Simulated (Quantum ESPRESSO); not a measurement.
## Carriers in LiF

Wanted: the gap, valleys, effective masses and constant-relaxation-time transport of LiF.

Main program and level: Quantum ESPRESSO 7.5; DFT LDA, scalar-relativistic, plane waves, PseudoDojo stringent norm-conserving pseudopotentials.

### 1. Set-up

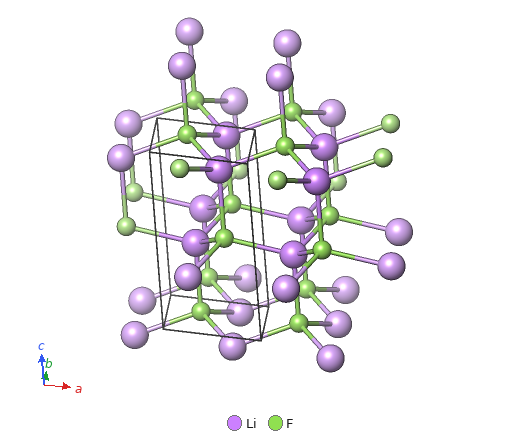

The starting structure, seen slightly off an axis (lithium purple, fluorine green). 2×2×1 cells are drawn. Some periodic images of atoms are drawn too.

### 2. A first look on a coarse mesh

A coarse mesh with broad smearing shows cheaply whether there is a gap and how far the cell is from rest. The later settings follow from it.

Contents of probe.in:

```
&CONTROL
  calculation = 'scf'
  prefix      = 'x'
  outdir      = './tmp'
  pseudo_dir  = './pseudo'
  tprnfor     = .true.
  tstress     = .true.
  verbosity   = 'high'
/
&SYSTEM
  ibrav       = 0
  nat         = 4
  ntyp        = 2
  ecutwfc     = 96.0
  occupations = 'smearing'
  smearing    = 'gaussian'
  degauss     = 0.01
/
&ELECTRONS
  conv_thr         = 1.0d-07
  mixing_beta      = 0.7
  electron_maxstep = 100
/
ATOMIC_SPECIES
 Li      6.9400  Li.upf
 F      18.9984  F.upf
CELL_PARAMETERS angstrom
     3.060940087    0.000000000    0.000000000
    -1.530470043    2.650851875    0.000000000
     0.000000000    0.000000000    4.807325000
ATOMIC_POSITIONS crystal
 Li     0.333333333   0.666666667   0.381154000
 Li     0.666666667   0.333333333   0.881154000
 F      0.333333333   0.666666667   0.993844000
 F      0.666666667   0.333333333   0.493844000
K_POINTS automatic
 6 6 4 0 0 0
```

Run with:

```
> OMP_NUM_THREADS=1 mpirun -n 4 pw.x -nk 4 -in probe.in > probe.out
```

The program printed:

```text
Program PWSCF v.7.5

     This program is part of the open-source Quantum ESPRESSO suite
     for quantum simulation of materials; please cite
         "P. Giannozzi et al., J. Phys.:Condens. Matter 21 395502 (2009);
         "P. Giannozzi et al., J. Phys.:Condens. Matter 29 465901 (2017);
         "P. Giannozzi et al., J. Chem. Phys. 152 154105 (2020);
     in publications or presentations arising from this work. More details at

     Message from routine setup:
     using ibrav=0 with symmetry is DISCOURAGED, use correct ibrav instead

     G-vector sticks info
     --------------------
     sticks:   dense  smooth     PW     G-vecs:    dense   smooth      PW
     Sum         889     889    253                33417    33417    5227

     Using Slab Decomposition

     bravais-lattice index     =            0
     lattice parameter (alat)  =       5.7843  a.u.
     unit-cell volume          =     263.2330 (a.u.)^3
     number of atoms/cell      =            4
     number of atomic types    =            2
     number of electrons       =        20.00
     number of Kohn-Sham states=           14
     kinetic-energy cutoff     =      96.0000  Ry
     charge density cutoff     =     384.0000  Ry
     scf convergence threshold =      1.0E-07
     mixing beta               =       0.7000
     number of iterations used =            8  plain     mixing
     Exchange-correlation= SLA  PW   NOGX NOGC
                           (   1   4   0   0   0   0   0)

     celldm(1)=   5.784338  celldm(2)=   0.000000  celldm(3)=   0.000000
     celldm(4)=   0.000000  celldm(5)=   0.000000  celldm(6)=   0.000000

     crystal axes: (cart. coord. in units of alat)
               a(1) = (   1.000000   0.000000   0.000000 )
               a(2) = (  -0.500000   0.866025   0.000000 )
               a(3) = (   0.000000   0.000000   1.570539 )

     reciprocal axes: (cart. coord. in units 2 pi/alat)
               b(1) = (  1.000000  0.577350 -0.000000 )
               b(2) = (  0.000000  1.154701  0.000000 )
               b(3) = (  0.000000 -0.000000  0.636724 )

     PseudoPot. # 1 for Li read from file:
     ./pseudo/Li.upf
     Pseudo is Norm-conserving, Zval =  3.0
     Using radial grid of 1944 points,  4 beta functions with:
                l(1) =   0
                l(2) =   0
                l(3) =   1
                l(4) =   1

     PseudoPot. # 2 for F  read from file:
     ./pseudo/F.upf
     Pseudo is Norm-conserving + core correction, Zval =  7.0
     Using radial grid of  824 points,  5 beta functions with:
                l(1) =   0
                l(2) =   0
                l(3) =   1
                l(4) =   1
                l(5) =   2

     atomic species   valence    mass     pseudopotential
     Li                3.00     6.94000     Li( 1.00)
     F                 7.00    18.99840     F ( 1.00)

     12 Sym. Ops. (no inversion) found ( 6 have fractional translation)

                                    s                        frac. trans.

      isym =  1     identity

 cryst.   s( 1) = (     1          0          0      )
                  (     0          1          0      )
                  (     0          0          1      )

 cart.    s( 1) = (  1.0000000 -0.0000000  0.0000000 )
                  (  0.0000000  1.0000000  0.0000000 )
                  (  0.0000000  0.0000000  1.0000000 )

      isym =  2     180 deg rotation - cart. axis [0,0,1]

 cryst.   s( 2) = (    -1          0          0      )    f =(  0.0000000 )
                  (     0         -1          0      )       (  0.0000000 )
                  (     0          0          1      )       ( -0.5000000 )

 cart.    s( 2) = ( -1.0000000  0.0000000  0.0000000 )    f =(  0.0000000 )
                  (  0.0000000 -1.0000000  0.0000000 )       (  0.0000000 )
                  (  0.0000000  0.0000000  1.0000000 )       ( -0.7852694 )

      isym =  3      60 deg rotation - cryst. axis [0,0,1]

 cryst.   s( 3) = (     1          1          0      )    f =(  0.0000000 )
                  (    -1          0          0      )       (  0.0000000 )
                  (     0          0          1      )       ( -0.5000000 )

 cart.    s( 3) = (  0.5000000 -0.8660254  0.0000000 )    f =(  0.0000000 )
                  (  0.8660254  0.5000000  0.0000000 )       (  0.0000000 )
                  (  0.0000000  0.0000000  1.0000000 )       ( -0.7852694 )

      isym =  4      60 deg rotation - cryst. axis [0,0,-1]

 cryst.   s( 4) = (     0         -1          0      )    f =(  0.0000000 )
                  (     1          1          0      )       ( -0.0000000 )
                  (     0          0          1      )       ( -0.5000000 )

 cart.    s( 4) = (  0.5000000  0.8660254  0.0000000 )    f =(  0.0000000 )
                  ( -0.8660254  0.5000000  0.0000000 )       ( -0.0000000 )
                  (  0.0000000  0.0000000  1.0000000 )       ( -0.7852694 )

      isym =  5     120 deg rotation - cryst. axis [0,0,1]

 cryst.   s( 5) = (     0          1          0      )
                  (    -1         -1          0      )
                  (     0          0          1      )

 cart.    s( 5) = ( -0.5000000 -0.8660254  0.0000000 )
                  (  0.8660254 -0.5000000  0.0000000 )
                  (  0.0000000  0.0000000  1.0000000 )

      isym =  6     120 deg rotation - cryst. axis [0,0,-1]

 cryst.   s( 6) = (    -1         -1          0      )
                  (     1          0          0      )
                  (     0          0          1      )

 cart.    s( 6) = ( -0.5000000  0.8660254  0.0000000 )
                  ( -0.8660254 -0.5000000  0.0000000 )
                  (  0.0000000  0.0000000  1.0000000 )

      isym =  7     inv. 180 deg rotation - cart. axis [0,1,0]

 cryst.   s( 7) = (     1          0          0      )    f =(  0.0000000 )
                  (    -1         -1          0      )       (  0.0000000 )
                  (     0          0          1      )       ( -0.5000000 )

 cart.    s( 7) = (  1.0000000 -0.0000000  0.0000000 )    f =(  0.0000000 )
                  (  0.0000000 -1.0000000  0.0000000 )       (  0.0000000 )
                  (  0.0000000  0.0000000  1.0000000 )       ( -0.7852694 )

      isym =  8     inv. 180 deg rotation - cart. axis [1,0,0]

 cryst.   s( 8) = (    -1          0          0      )
                  (     1          1          0      )
                  (     0          0          1      )

 cart.    s( 8) = ( -1.0000000  0.0000000  0.0000000 )
                  (  0.0000000  1.0000000  0.0000000 )
                  (  0.0000000  0.0000000  1.0000000 )

[...]
occupation numbers
[...]
k = 0.0000-0.5774 0.0000 (  4170 PWs)   bands (ev):

[...]
occupation numbers
[...]
k = 0.0000-0.5774 0.1592 (  4168 PWs)   bands (ev):

[...]
occupation numbers
[...]
k = 0.0000-0.5774-0.3184 (  4204 PWs)   bands (ev):

[...]
occupation numbers
[...]
k = 0.1667 0.2887 0.0000 (  4179 PWs)   bands (ev):

[...]
occupation numbers
[...]
k = 0.1667 0.2887 0.1592 (  4186 PWs)   bands (ev):

[...]
occupation numbers
[...]
k = 0.1667 0.2887-0.3184 (  4172 PWs)   bands (ev):

[...]
occupation numbers
[...]
k = 0.1667 0.4811 0.0000 (  4186 PWs)   bands (ev):

[...]
occupation numbers
[...]
k = 0.1667 0.4811 0.1592 (  4195 PWs)   bands (ev):

[...]
occupation numbers
[...]
k = 0.1667 0.4811-0.3184 (  4186 PWs)   bands (ev):

   -40.3388 -40.3388 -19.9798 -19.9798  -2.9431  -2.9431  -2.2424  -2.2424
[...]
occupation numbers
     1.0000   1.0000   1.0000   1.0000   1.0000   1.0000   1.0000   1.0000
[...]
k = 0.3333 0.5774 0.0000 (  4191 PWs)   bands (ev):

   -40.3352 -40.3352 -19.9637 -19.9637  -3.3756  -2.4312  -2.4312  -2.2681
[...]
occupation numbers
     1.0000   1.0000   1.0000   1.0000   1.0000   1.0000   1.0000   1.0000
     1.0000   1.0000   0.0000   0.0000   0.0000   0.0000

          k = 0.3333 0.5774 0.1592 (  4203 PWs)   bands (ev):

   -40.3352 -40.3352 -19.9655 -19.9655  -3.2287  -2.5129  -2.5129  -2.4477
    -1.7062  -1.7062  10.7206  11.5151  12.4540  12.4540

     occupation numbers
     1.0000   1.0000   1.0000   1.0000   1.0000   1.0000   1.0000   1.0000
     1.0000   1.0000   0.0000   0.0000   0.0000   0.0000

          k = 0.3333 0.5774-0.3184 (  4200 PWs)   bands (ev):

   -40.3352 -40.3352 -19.9673 -19.9673  -2.8544  -2.8544  -2.5741  -2.5741
    -1.5964  -1.5964  11.0476  11.0476  12.0520  12.0520

     occupation numbers
     1.0000   1.0000   1.0000   1.0000   1.0000   1.0000   1.0000   1.0000
     1.0000   1.0000   0.0000   0.0000   0.0000   0.0000

     the Fermi energy is     3.4371 ev

!    total energy              =    -127.70366129 Ry
     estimated scf accuracy    <          1.5E-10 Ry
     smearing contrib. (-TS)   =      -0.00000000 Ry
     internal energy E=F+TS    =    -127.70366129 Ry

     The total energy is F=E-TS. E is the sum of the following terms:
     one-electron contribution =     -64.18245402 Ry
     hartree contribution      =      39.01185718 Ry
     xc contribution           =     -28.42631827 Ry
     ewald contribution        =     -74.10674617 Ry

     convergence has been achieved in   8 iterations

     Forces acting on atoms (cartesian axes, Ry/au):

     atom    1 type  1   force =     0.00000000    0.00000000   -0.00037800
     atom    2 type  1   force =     0.00000000    0.00000000   -0.00037800
     atom    3 type  2   force =     0.00000000   -0.00000000    0.00037800
     atom    4 type  2   force =     0.00000000    0.00000000    0.00037800
     The non-local contrib.  to forces
     atom    1 type  1   force =    -0.00000000   -0.00000000    0.00442040
     atom    2 type  1   force =     0.00000000   -0.00000000    0.00442040
     atom    3 type  2   force =     0.00000000    0.00000000    0.01511282
     atom    4 type  2   force =     0.00000000   -0.00000000    0.01511282
     The ionic contribution  to forces
     atom    1 type  1   force =     0.00000001   -0.00000001    0.06976008
     atom    2 type  1   force =    -0.00000001    0.00000001    0.06976008
     atom    3 type  2   force =     0.00000001   -0.00000001   -0.06976008
     atom    4 type  2   force =    -0.00000001    0.00000001   -0.06976008
     The local contribution  to forces
     atom    1 type  1   force =     0.00000004   -0.00000002   -0.07455838
     atom    2 type  1   force =    -0.00000012    0.00000007   -0.07455836
     atom    3 type  2   force =     0.00000010   -0.00000006    0.05526865
     atom    4 type  2   force =    -0.00000029    0.00000017    0.05526864
     The core correction contribution to forces
[...]
The Hubbard contrib.    to forces
     atom    1 type  1   force =     0.00000000    0.00000000    0.00000000
     atom    2 type  1   force =     0.00000000    0.00000000    0.00000000
     atom    3 type  2   force =     0.00000000    0.00000000    0.00000000
     atom    4 type  2   force =     0.00000000    0.00000000    0.00000000
     The SCF correction term to forces
     atom    1 type  1   force =     0.00000000   -0.00000000   -0.00000017
     atom    2 type  1   force =    -0.00000000    0.00000000   -0.00000017
     atom    3 type  2   force =     0.00000000   -0.00000000    0.00000268
     atom    4 type  2   force =    -0.00000000    0.00000000    0.00000268

     Total force =     0.000756     Total SCF correction =     0.000004

     Computing stress (Cartesian axis) and pressure

          total   stress  (Ry/bohr**3)                   (kbar)     P=      -31.02
  -0.00020122   0.00000000   0.00000000          -29.60        0.00        0.00
   0.00000000  -0.00020122   0.00000000            0.00      -29.60        0.00
   0.00000000   0.00000000  -0.00023008            0.00        0.00      -33.85

     kinetic stress (kbar)  32556.51     -0.00      0.00
                               -0.00  32556.51     -0.00
                                0.00     -0.00  32574.14

     local   stress (kbar) -10534.35     -0.00     -0.00
                               -0.00 -10534.35      0.00
                               -0.00      0.00 -11439.40

     nonloc. stress (kbar) -10406.92      0.00      0.00
                                0.00 -10406.92     -0.00
                                0.00     -0.00 -10408.01

     hartree stress (kbar)   7112.60      0.00     -0.00
                                0.00   7112.60      0.00
                               -0.00      0.00   7576.18

     exc-cor stress (kbar)  -2834.18      0.00      0.00
                                0.00  -2834.18      0.00
                                0.00      0.00  -2834.18

     corecor stress (kbar)  -1978.42     -0.00      0.00
                               -0.00  -1978.42     -0.00
                                0.00     -0.00  -1978.43

     ewald   stress (kbar) -13944.83      0.00     -0.00
                                0.00 -13944.83      0.00
                               -0.00      0.00 -13524.13

     hubbard stress (kbar)      0.00      0.00      0.00
                                0.00      0.00      0.00
                                0.00      0.00      0.00

     DFT-D   stress (kbar)      0.00      0.00      0.00
[...]
XDM     stress (kbar)      0.00      0.00      0.00
[...]
dft-nl  stress (kbar)      0.00      0.00      0.00
                                0.00      0.00      0.00
                                0.00      0.00      0.00

     TS-vdW  stress (kbar)      0.00      0.00      0.00
                                0.00      0.00      0.00
                                0.00      0.00      0.00

     MDB     stress (kbar)      0.00      0.00      0.00
                                0.00      0.00      0.00
                                0.00      0.00      0.00

     3D-RISM stress (kbar)      0.00      0.00      0.00
                                0.00      0.00      0.00
                                0.00      0.00      0.00

     Writing all to output data dir ./tmp/x.save/ :
     XML data file, charge density, pseudopotentials, collected wavefunctions

   JOB DONE.
```

Wall time 5.3 s (4 MPI ranks of Arm Neoverse V1, shared host); peak memory 0.08 GiB.

A gap read on the k-mesh alone can miss the band edges.

Numbers from this step:

```yaml
free_energy: -1737.4968 eV
energy_per_atom: -434.3742 eV
volume_per_atom: 9.752 Å³
pressure: -3.102 GPa
gap_on_the_ground_state_mesh: 7.629 eV
```

The cell starts stretched (-3.1 GPa), and the mesh shows a gap of 7.63 eV.

[end of part 1 of 5]

[Launcher and loader lines and one remark on files are left out of these logs.]

[Logs are printed without paths, hosts, clocks, repeated set-up lines and the standing remarks that a program may print on its own settings, such as how far it seeks lower states.]

[Hosts, paths, dates, database ids (printed as entryN), source tags and the programs' standing remarks are cut or masked in the printed files.]
